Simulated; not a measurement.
# C2H9GeN (charge +1): single-point calculation

System: C2H9GeN (GeH2Me(NHMe)), charge +1, multiplicity 2.
Method: UKS PBE0-D4/def2-SVP.

The geometry comes from this level: PBE0-D4/def2-SVP.

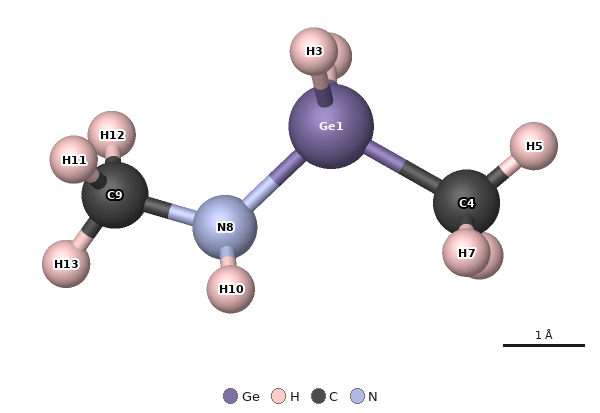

Fig. 1: The structure as given in the input (ball-and-stick view, seen at a tilt; atoms are numbered from 1 in the order of the input). Sticks mark near contacts.

## The input
```yaml
crystal:
  periodic: [false, false, false]
  atoms:
    - {symbol: Ge, position_ang: [0.572052, 0.608767, 0.273493]}
    - {symbol: H, position_ang: [0.776069, 0.532321, 1.800816]}
    - {symbol: H, position_ang: [1.973182, 0.601456, -0.400763]}
    - {symbol: C, position_ang: [-0.410141, 2.204349, -0.253626]}
    - {symbol: H, position_ang: [0.139550, 3.110197, 0.040351]}
    - {symbol: H, position_ang: [-1.397628, 2.216352, 0.229146]}
    - {symbol: H, position_ang: [-0.551048, 2.228563, -1.344453]}
    - {symbol: N, position_ang: [-0.459436, -0.843719, -0.177348]}
    - {symbol: C, position_ang: [-0.028718, -2.181938, 0.149518]}
    - {symbol: H, position_ang: [-0.858615, -0.782967, -1.109498]}
    - {symbol: H, position_ang: [0.823046, -2.565600, -0.450944]}
    - {symbol: H, position_ang: [0.280497, -2.227310, 1.207147]}
    - {symbol: H, position_ang: [-0.858811, -2.900461, 0.036150]}
basis:
  gaussian: {orbitals: def2-SVP}
total_charge: 1
magnetization: {spin_polarized: true, initial_magnetization: 1}
hamiltonian: {xc: pbe0, dispersion: d4}
output: {orbitals: {seedname: orbitals}}
```

Machine: 4 threads of Arm Neoverse V1, 23 GiB of memory available, shared host.

Run as:
```bash
dft run in.yaml --threads 4 --pin off --events-out ev --progress --plain --max-ram 3916MiB
```

## What the program printed
```
Functional definition: PBE0
  name "PBE0"
  cite "Adamo & Barone, J. Chem. Phys. 110, 6158 (1999) doi:10.1063/1.478522"
  cite "Perdew, Burke & Ernzerhof, Phys. Rev. Lett. 77, 3865 (1996) doi:10.1103/PhysRevLett.77.3865"
  parent pbe
  parameter a = 0.25
  parameter kappa = 0.804
  parameter beta = 0.06672455060314922
  exchange = (1 - a)*pbe_x(kappa = kappa, mu = beta*pi^2/3) + a*exact_x
  correlation = pbe_c(beta = beta)
1221 factors; integrals over basis functions are off by at most 1.3e-3 eV
mean field evaluation 1: about -60180.0428 eV, gradient 6.1e1 eV
mean field evaluation 2: about -60139.4751 eV, gradient 1.0e2 eV
mean field evaluation 4: about -60197.7795 eV, gradient 1.6e1 eV
mean field evaluation 8: about -60199.0979 eV, gradient 7.0e-1 eV
mean field evaluation 16: about -60199.2964 eV, gradient 4.3e-3 eV
mean field -60199.29644485 eV, -2212.2833397996 hartree, gradient 6.3e-5 eV, S^2 0.756653; 0 other end points of the search recorded, 0 dependent functions left out
reference -60199.29647373 eV, -2212.2833408608 hartree; 30, 29 occupied and 89, 90 virtual orbitals, 1221 factors
Total energy: -60199.46186518 eV, -2212.2894188844 hartree
```

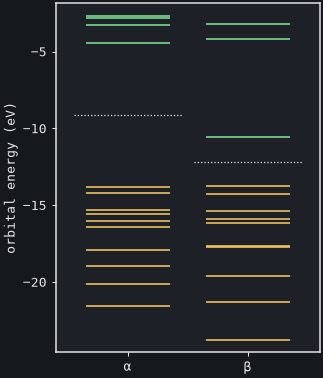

Fig. 2: Orbital energies near the frontier for α and β spins; the dotted line parts filled from empty levels, and levels within 0.02 eV of each other stand side by side. α: highest filled −13.82 eV, lowest empty −4.42 eV, 9.40 eV apart; β: highest filled −13.78 eV, lowest empty −10.53 eV, 3.25 eV apart.

## Key numbers

```json
{"quantity": "outcome", "value": "converged"}
{"quantity": "total energy", "value": "−60199.4619 eV"}
{"quantity": "mean-field energy", "value": "−60199.2965 eV"}
{"quantity": "dispersion energy", "value": "−0.1654 eV"}
{"quantity": "⟨S²⟩", "value": "0.757"}
{"quantity": "SCF solution under orbital rotations", "value": "stable"}
{"quantity": "HOMO (either spin)", "value": "−13.78 eV"}
{"quantity": "LUMO (either spin)", "value": "−10.53 eV"}
{"quantity": "wall time", "value": "2.7 s (CPU time 10 s)"}
{"quantity": "peak memory", "value": "0.39 GiB"}
```
